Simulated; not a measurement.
# The cluster Ag6Sb+: geometry, orbitals and charge

Aim: characterise the cluster Ag6Sb+ as a singlet: its structure, frontier levels and distribution of charge.

Method: RKS PBE0-D4/def2-TZVP; program: unnamed code, Gaussian basis.

Levels to be run: a search for the lowest solution at PBE-D4/def2-SVP; a single point at PBE0-D4/def2-TZVP.

6 further runs of the same task are left out: 6 set aside as unsound or not needed. Runs told in other sessions of the task aren't counted.

### Step 1. The geometry

The singlet was relaxed beforehand with r2SCAN-D4/def2-SVP. At that level it is the lowest of the isomers that a small search found.

7 atoms, charge 1, spin multiplicity 1.

Atoms are counted from 1 here; the program's logs count them from 0.

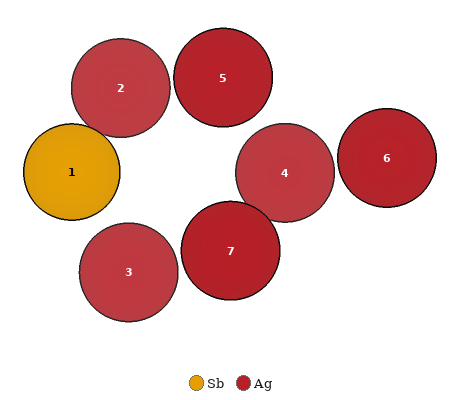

The structure; antimony amber, silver red; atoms are numbered from 1 in the order of the file.

Ag, Sb take a core potential in the def2 sets. No spin-orbit coupling is included. The ion is computed in the gas phase, without counter-ions or solvent.

Bonds by kind at the end (by distance):

| bond | count | shortest (Å) | longest (Å) |
| --- | --- | --- | --- |
| Ag–Ag | 11 | 2.655 | 2.911 |
| Ag–Sb | 4 | 2.708 | 2.803 |

### Step 2. Searching for the lowest solution, PBE-D4/def2-SVP

start.molden holds the orbitals of an earlier run on this state, given as this run's starting guess.

Contents of in.yaml:

```yaml
crystal:
  periodic: [false, false, false]
  atoms:
    - {symbol: Sb, position_ang: [-0.621575, -0.562756, 2.107316]}
    - {symbol: Ag, position_ang: [-2.259223, -0.639816, -0.047916]}
    - {symbol: Ag, position_ang: [0.083927, -2.339500, 0.189527]}
    - {symbol: Ag, position_ang: [0.075722, -0.136675, -1.711594]}
    - {symbol: Ag, position_ang: [-0.546069, 1.628940, 0.360805]}
    - {symbol: Ag, position_ang: [1.611798, 2.016649, -1.483094]}
    - {symbol: Ag, position_ang: [1.655410, 0.033158, 0.584946]}
basis:
  gaussian: {orbitals: def2-SVP, initial_orbitals: start.molden}
total_charge: 1
hamiltonian: {xc: pbe, dispersion: d4}
output: {orbitals: {seedname: orbitals}}
```

Launch:

```sh
dft run in.yaml --threads 4 --pin off --events-out ev --progress --plain --max-ram 4787MiB
```

Log:

```text
Functional definition: PBE
  name "PBE"
  cite "Perdew, Burke & Ernzerhof, Phys. Rev. Lett. 77, 3865 (1996) doi:10.1103/PhysRevLett.77.3865"
  parent pbe
  parameter kappa = 0.804
  parameter beta = 0.06672455060314922
  exchange = pbe_x(kappa = kappa, mu = beta*pi^2/3)
  correlation = pbe_c(beta = beta)
2008 factors; their error is unknown
mean field evaluation 1: about -30513.0060 eV, gradient 1.8e2 eV
mean field evaluation 2: about -30525.8576 eV, gradient 1.8e1 eV
mean field evaluation 4: about -30532.5307 eV, gradient 3.4e0 eV
mean field evaluation 8: about -30532.5455 eV, gradient 5.7e-3 eV
mean field evaluation 16: about -30531.8704 eV, gradient 1.5e1 eV
mean field evaluation 32: about -30528.8200 eV, gradient 1.8e1 eV
mean field -30532.54550990 eV, -1122.0503517863 hartree, gradient 1.3e-5 eV, S^2 0.000000; 2 other end points of the search recorded, 0 dependent functions left out
reference -30532.54556807 eV, -1122.0503539239 hartree; 68, 68 occupied and 144, 144 virtual orbitals, 2008 factors
Total energy: -30533.30311347 eV, -1122.0781932039 hartree
```

It took 6 s on 4 threads of Intel Xeon 6975P-C, shared host.

Report: HOMO -8.53 eV, LUMO -7.66 eV.

### Step 3. Single point, PBE0-D4/def2-TZVP

Edit in.yaml of step 2 so:

```diff
@@ -11,5 +11,6 @@
 basis:
-  gaussian: {orbitals: def2-SVP, initial_orbitals: start.molden}
+  gaussian: {orbitals: def2-TZVP, initial_orbitals: start.molden}
 total_charge: 1
-hamiltonian: {xc: pbe, dispersion: d4}
+hamiltonian: {xc: pbe0, dispersion: d4}
+scf: {omitted_lower_state_checks: [starts]}
 output: {orbitals: {seedname: orbitals}}
```

Same command.

Log:

```text
Functional definition: PBE0
  name "PBE0"
  cite "Adamo & Barone, J. Chem. Phys. 110, 6158 (1999) doi:10.1063/1.478522"
  cite "Perdew, Burke & Ernzerhof, Phys. Rev. Lett. 77, 3865 (1996) doi:10.1103/PhysRevLett.77.3865"
  parent pbe
  parameter a = 0.25
  parameter kappa = 0.804
  parameter beta = 0.06672455060314922
  exchange = (1 - a)*pbe_x(kappa = kappa, mu = beta*pi^2/3) + a*exact_x
  correlation = pbe_c(beta = beta)
these checks for a lower state are left out or cut short: starts
2757 factors; their error is unknown
mean field evaluation 1: about -30534.8120 eV, gradient 2.9e1 eV
mean field evaluation 2: about -30535.5991 eV, gradient 1.1e0 eV
mean field evaluation 4: about -30535.9133 eV, gradient 4.3e-1 eV
mean field evaluation 8: about -30535.9135 eV, gradient 1.4e-5 eV
mean field -30535.91348868 eV, -1122.1741227233 hartree, gradient 1.4e-5 eV, S^2 0.000000; 0 other end points of the search recorded, 0 dependent functions left out
reference -30535.91353265 eV, -1122.1741243393 hartree; 68, 68 occupied and 222, 222 virtual orbitals, 2757 factors
Total energy: -30536.56949753 eV, -1122.1982306040 hartree
Checks for a lower state left out: starts
```

It took 12 s on 4 threads of Intel Xeon 6975P-C, shared host; peak memory 1.6 GiB.

Report: HOMO -9.01 eV, LUMO -6.90 eV.

Mulliken charges, from this run's orbitals:

```
atom  value (e)
 Sb1      -0.03
 Ag2       0.19
 Ag3       0.19
 Ag4       0.19
 Ag5       0.16
 Ag6       0.13
 Ag7       0.16
```

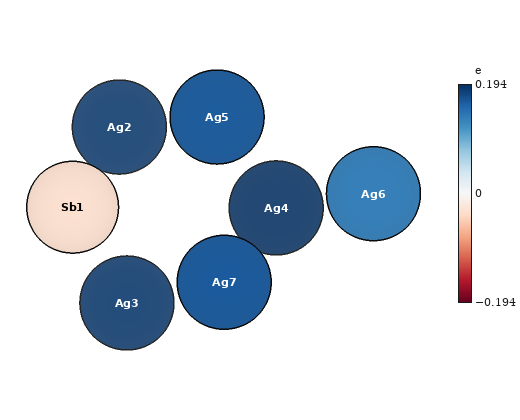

Mulliken charges, from this run's orbitals, as colours on the atoms.

Largest Mayer bond orders: Sb1–Ag2 0.73; Sb1–Ag3 0.73; Sb1–Ag5 0.62; Sb1–Ag7 0.62; Ag4–Ag6 0.51; Ag5–Ag6 0.28; Ag6–Ag7 0.28; Ag2–Ag5 0.26; Ag3–Ag7 0.26; Ag2–Ag3 0.26.

### Step 4. What came out

| quantity | value |
| --- | --- |
| point group | Cs |
| commonest bond | Ag–Ag, 11 of mean length 2.834 Å |
| HOMO, LUMO at PBE0-D4/def2-TZVP | -9.01, -6.90 eV |

In words: No usable vibrations, so a minimum isn't proven. Whether this spin is the lowest isn't tested here. The point group is read from a loosely relaxed geometry; soft torsions can leave it below the true symmetry.
